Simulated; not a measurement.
# Charge states of O_i in NbPO₅

An O interstitial, placed in a void with 4 neighbours (O_i) in NbPO₅ (P4/n), in a supercell of 56 atoms, by PBEsol. Formation energies are given with chemical potentials of the pure elements. For O this is the O-rich limit, where the defect costs the least; other conditions shift all charge states alike. The solid line is the lowest formation energy, dotted lines continue each charge state, and the slope is the charge.

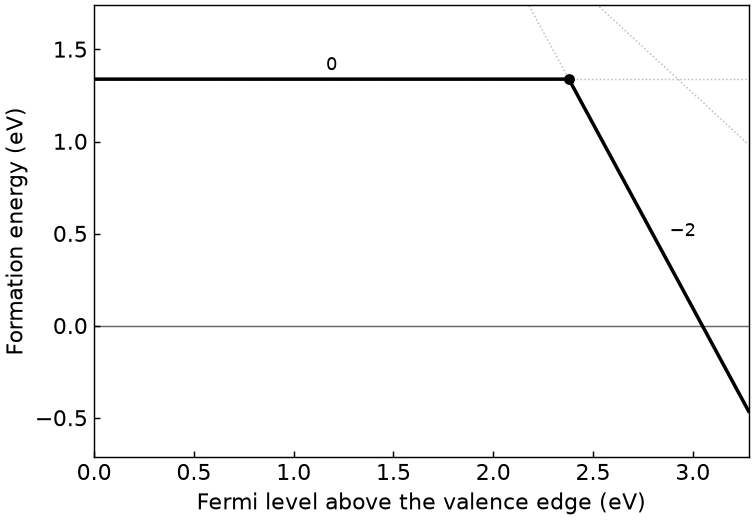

As the Fermi level rises through the gap, the lowest state goes 0 → −2. The transition level is ε(0/−2) = 2.38 eV, counted from the valence edge. −1 is never the lowest state: the defect goes from 0 straight to −2, which is called negative-U behaviour. The formation energy is negative above about 3.0 eV; the crystal would take up the defect until the Fermi level leaves that range.

| charge state | formation energy at the valence edge (eV) | at the conduction edge (eV) |
| --- | --- | --- |
| +1 | 1.94 | 5.22 |
| 0 | 1.34 | 1.34 |
| −1 | 4.26 | 0.98 |
| −2 | 6.10 | −0.46 |

Charge states from +1 to −2 were run. Only this site was run; in some charge states another one may be lower. Charged states carry corrections for the periodic images and the potential's zero, of up to 0.28 eV. The gap of 3.28 eV is that of PBEsol, which is as a rule too small; with a hybrid functional levels can move by several tenths of an eV too. Whether NbPO₅ takes this structure at room conditions isn't tested here.

Unless a measurement is named, the values are calculated.

Wall times in the study that this comes from, which may hold more runs than are used here, all on 4 threads of Arm Neoverse N1, shared host:

| run | level | formula | atoms | charge | k-mesh | cutoff | runs | wall time |
| --- | --- | --- | --- | --- | --- | --- | --- | --- |
| relaxation of atoms | PBEsol | Nb8P8O41 | 57 | -2 to 0 | 1×1×1 | 420 eV | 2 | 3.2 to 4.8 min each |
| relaxation of atoms | PBEsol, spin-polarised | Nb8P8O41 | 57 | -2 to +1 | 1×1×1 | 420 eV | 4 | 6.7 to 12 min each |
| relaxation of atoms | PBEsol | NbPO5 | 28 | 0 | 1×1×2 | 420 eV | 1 | 15 s |
| SCF and bands | PBEsol | NbPO5 | 14 | 0 | 5×5×7 | 420 eV | 2 | 2.4 min each |
| SCF, from a saved state | PBEsol | Nb8P8O41 | 57 | -2 to 0 | 2×2×2 | 420 eV | 6 | 88 s to 1.9 min each |
| SCF and fields at the nuclei, from a saved state | PBEsol, spin-polarised | Nb8P8O41 | 57 | -2 to +1 | 2×2×2 | 420 eV | 4 | 3.2 to 5.4 min each |
| SCF | PBEsol | NbPO5 | 28 | 0 | 2×2×4 | 420 eV | 1 | 20 s |
| place-levels (post-processing) | PBEsol | Nb8P8O41 | 57 | 0 | – | – | 1 | 1 s |

Each time is that of one step. Some steps read the files of earlier runs, which need not all be listed here.
